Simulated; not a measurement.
# SiNH2 (quartet): trial inputs and their diagnosis at distance Si1–N2 = 3.432 Å

2 inputs are run for SiNH2 (quartet) as typed; the log has to tell whether the result can be used and what must change.

The runs use an electronic-structure code, Gaussian basis; the settings change from run to run.

## 1. The geometry

The geometry derives from a PBE0/def2-TZVP stationary point (not a proven minimum). One bond is set to the value named and the two fragments are kept rigid.

4 atoms, charge 0, spin multiplicity 4.

Atoms are counted from 1 here; the program's logs count them from 0.

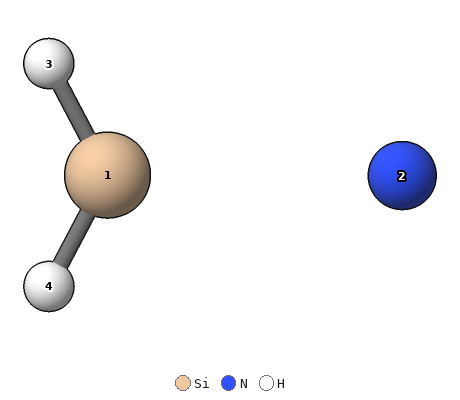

The structure; silicon light orange, nitrogen blue, hydrogen white; atoms are numbered from 1 in the order of the file.

Coordinates:

```xyz
4
H2NSi
Si    0.0000    0.0000    1.0586
N     0.0000    0.0000   -2.3734
H     0.0000    1.3020    1.7419
H     0.0000   -1.3020    1.7419
```

## 2. Try 1

File in.yaml:

```yaml
crystal:
  periodic: [false, false, false]
  atoms:
    - {symbol: Si, position_ang: [0.000000, 0.000000, 1.058616]}
    - {symbol: N, position_ang: [0.000000, 0.000000, -2.373384]}
    - {symbol: H, position_ang: [0.000000, 1.301958, 1.741921]}
    - {symbol: H, position_ang: [0.000000, -1.301958, 1.741921]}
basis:
  gaussian: {orbitals: cc-pVDZ, point_charges: [{charge: -0.50, position_ang: [5.000, -0.517, -0.931]}]}
magnetization: {spin_polarized: false, initial_magnetization: 4}
correlation: {method: mp2, electrons: valence}
```

Launch:

```
> dft run in.yaml --threads 1 --pin off --events-out ev --progress --plain --max-ram 2393MiB
```

Standard output:

```text
Error: a molecule whose nuclei and cores have a total charge of 23 cannot have a net charge of 0 together with 4 unpaired electrons
```

Wall time 0.03 s (1 thread of Intel Xeon 6975P-C, shared host).

Diagnosis: The run was refused. The number of unpaired electrons doesn't fit the electron count. Cure: make charge and initial_magnetization agree.

## 3. Try 2

File in.yaml:

```yaml
crystal:
  periodic: [false, false, false]
  atoms:
    - {symbol: Si, position_ang: [0.000000, 0.000000, 1.058616]}
    - {symbol: N, position_ang: [0.000000, 0.000000, -2.373384]}
    - {symbol: H, position_ang: [0.000000, 1.301958, 1.741921]}
    - {symbol: H, position_ang: [0.000000, -1.301958, 1.741921]}
basis:
  gaussian: {orbitals: cc-pVDZ}
magnetization: {spin_polarized: false, initial_magnetization: 3}
correlation: {active_space: {window: {electrons: 2, orbitals: 200}}}
accuracy: high
scf: {omitted_lower_state_checks: [cluster_reference]}
```

Same command.

Standard output:

```text
Functional definition: HF
  name "HF"
  cite "Fock, Z. Phys. 61, 126 (1930) doi:10.1007/BF01340294"
  parent pbe
  exchange = exact_x
  correlation = 0
these checks for a lower state are left out or cut short: cluster_reference
833 factors; integrals over basis functions are off by at most 3.6e-9 eV
mean field evaluation 1: about -9365.5244 eV, gradient 1.7e1 eV
mean field evaluation 2: about -9365.5396 eV, gradient 1.7e1 eV
mean field evaluation 4: about -9365.8478 eV, gradient 1.8e1 eV
mean field evaluation 8: about -9368.6743 eV, gradient 8.3e0 eV
mean field evaluation 16: about -9370.9712 eV, gradient 4.7e-1 eV
mean field evaluation 32: about -9365.7777 eV, gradient 1.3e1 eV
mean field -9370.97404296 eV, -344.3769442043 hartree, gradient 4.8e-8 eV, S^2 3.750000; 1 other end points of the search recorded, 0 dependent functions left out
reference -9370.97404296 eV, -344.3769442043 hartree; 13, 10 occupied and 29, 32 virtual orbitals, 833 factors
Error: 2 electrons in 200 orbitals form no window around the highest filled level of the reference
```

Run time: 0.42 s. Hardware: 1 thread of Intel Xeon 6975P-C, shared host.

Diagnosis: The run stopped with an error. The active window can't be built from these electrons and orbitals. Fix: choose counts that fit the spin, the electrons and the basis.

## 4. Summary

```csv
try,level,ended,cause,time
1,MP2 on ROHF/cc-pVDZ,refused,the number of unpaired electrons doesn't fit the electron count,0.03 s
2,"CASSCF(2,200)/cc-pVDZ",stopped by an error,the active window can't be built from these electrons and orbitals,0.42 s
```

1 refused, 1 stopped by an error.
